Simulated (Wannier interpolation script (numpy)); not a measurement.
# AlRu: spin Hall effect against filling

AlRu in the cubic space group Pm3̄m; a = 2.992 Å. The sum runs over 85 × 85 × 85 k-points of a Wannier model, built from an LDA run with spin–orbit coupling in the unnamed code on 5 × 5 × 5 points, with Fermi occupations at 300 K. In σ^z_xy the upper letter is the direction of the spin, the lower ones those of current and field. The unit, (ħ/e) S/cm, gives half the numbers of ħ/2e. In this cubic crystal one number holds for every such set of perpendicular axes, up to the sign.

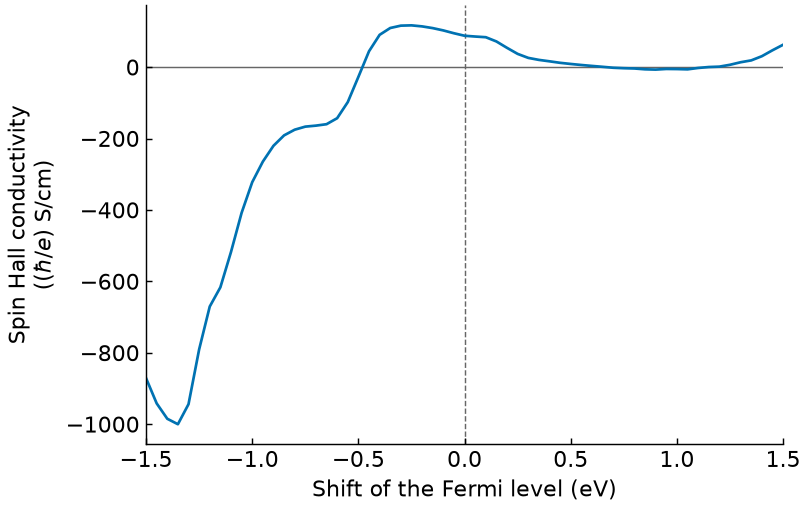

At the Fermi level the spin Hall conductivity is 88 (ħ/e) S/cm. Within 0.1 eV to either side it lies between 84 and 103 (ħ/e) S/cm. The curve lies farthest from zero at −1.35 eV, with −1000 (ħ/e) S/cm. Other potentials or Wannier functions can move such values by a tenth or more. Small kinks in the curve can come from the finite mesh. Shifting the Fermi level leaves the bands as they are, which real doping does only roughly. What impurities add to the effect isn't part of this sum.

Values given without a source come from calculations.

Cost of the run (Wannier interpolation script, sums over meshes up to 85×85×85, LDA, spin-orbit, AlRu, 2 atoms, k-mesh 5×5×5, cutoff 420 eV): 36 s of wall time on 2 threads of Arm Neoverse V2, shared host. The earlier runs whose files it reads are not counted.
